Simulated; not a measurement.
# Vibrational spectrum of crystalline cubic BN

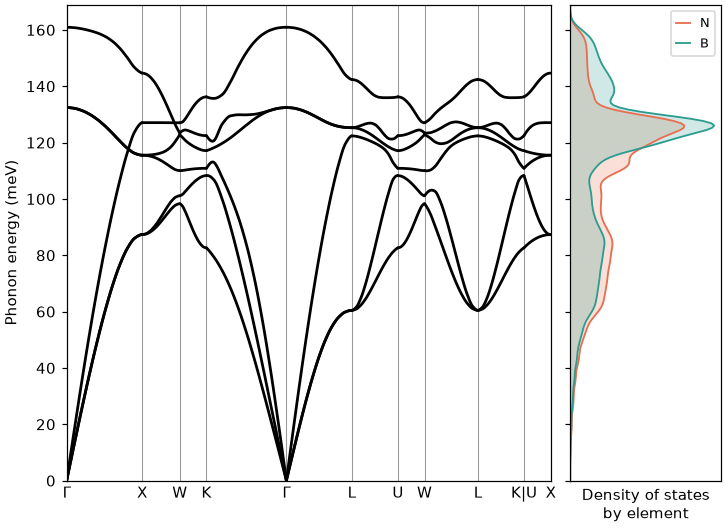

BN in the cubic space group F4̄3m, a = 3.581 Å. Frequencies computed with LDA from the forces in 4 × 4 × 4 supercells with displaced atoms (a plane-wave cutoff of 420 eV and 8 × 8 × 8 k-points for the unit cell), at the computed lattice constants. The density of states is smoothed a little.

Six branches are drawn, three for each of the two atoms of the primitive cell. The highest frequency on these lines is 160.9 meV, at Γ. The slopes of the acoustic branches next to Γ give speeds of sound towards X of 11.1 km/s for the two transverse waves and 15.4 km/s for the longitudinal one. At 300 K the thermal energy kT corresponds to 25.9 meV; the harmonic heat capacity then reaches 32 % of the classical 3R per mole of atoms. Close to Γ the long-range electric field of the longitudinal optical vibrations matters: towards X the highest mode starts at 160.9 meV, while without that field no zone-centre mode would lie above 132.4 meV.

Run time: 1.7 min on 1 × NVIDIA GB200 with 18 threads of Arm Neoverse V2, shared host (finite-displacement phonons and thermal conductivity, LDA, BN, 2 atoms in the unit cell, k-mesh 8×8×8, cutoff 420 eV, supercell 4×4×4, third-order supercell 4×4×4, dense mesh 29×29×29).
